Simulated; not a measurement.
## Single-point calculation, with input and output: C$_{2}$H$_{3}$N

- system: C$_{2}$H$_{3}$N
- method: RKS PBE-D4/STO-3G

The geometry is one partner of a complex, in the basis of both. The input adds 2 ghost centres (basis functions without nuclei or electrons, not drawn) at the places of a partner molecule, so the energy is that in the basis of the pair. The geometry comes from this level: PBE0-D4/def2-TZVP.

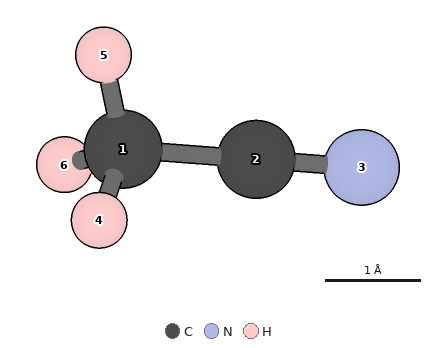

The structure as given in the input (ball-and-stick view, seen at a tilt; atoms are numbered from 1 in the order of the input).

**Input file**
```yaml
crystal:
  periodic: [false, false, false]
  atoms:
    - {symbol: C, position_ang: [-0.321109, -0.488283, 1.580626]}
    - {symbol: C, position_ang: [-0.043305, -0.070069, 0.223342]}
    - {symbol: N, position_ang: [0.176816, 0.261392, -0.852378]}
    - {symbol: H, position_ang: [-0.406321, -1.574921, 1.624849]}
    - {symbol: H, position_ang: [0.485927, -0.168004, 2.241014]}
    - {symbol: H, position_ang: [-1.257137, -0.044298, 1.922289]}
basis:
  gaussian:
    orbitals: STO-3G
    ghost_atoms:
      - {symbol: Br, position_ang: [0.817768, 1.251798, -4.045518]}
      - {symbol: H, position_ang: [0.547361, 0.832285, -2.694425]}
hamiltonian: {xc: pbe, dispersion: d4}
```

Hardware: 4 threads of AMD EPYC, 15 GiB of memory available, shared host.

Command:
```bash
dft run in.yaml --threads 4 --pin off --events-out ev --progress --plain --max-ram 9574MiB
```

**The program's output**
```
Functional definition: PBE
  name "PBE"
  cite "Perdew, Burke & Ernzerhof, Phys. Rev. Lett. 77, 3865 (1996) doi:10.1103/PhysRevLett.77.3865"
  parent pbe
  parameter kappa = 0.804
  parameter beta = 0.06672455060314922
  exchange = pbe_x(kappa = kappa, mu = beta*pi^2/3)
  correlation = pbe_c(beta = beta)
351 factors; integrals over basis functions are off by at most 1.6e-3 eV
mean field evaluation 1: about -3560.1874 eV, gradient 2.8e1 eV
mean field evaluation 2: about -3545.0144 eV, gradient 7.9e1 eV
mean field evaluation 4: about -3562.1422 eV, gradient 9.8e-1 eV
mean field evaluation 8: about -3562.0463 eV, gradient 5.2e-2 eV
mean field -3562.04628208 eV, -130.9027864248 hartree, gradient 5.1e-5 eV, S^2 0.000000; 0 other end points of the search recorded, 0 dependent functions left out
reference -3562.04630059 eV, -130.9027871051 hartree; 11, 11 occupied and 26, 26 virtual orbitals, 351 factors
Total energy: -3562.11078736 eV, -130.9051569501 hartree
```

**Results in brief**

- outcome: converged
- total energy: −3562.1108 eV
- mean-field energy: −3562.0463 eV
- dispersion energy: −0.0645 eV
- SCF solution under orbital rotations: stable
- peak memory: 0.47 GiB

The PBE-D4/STO-3G run behind this (6 atoms in its input) took 0.15 s of wall time on 4 threads of AMD EPYC 9R45. The machine was shared, and the program was a development build.
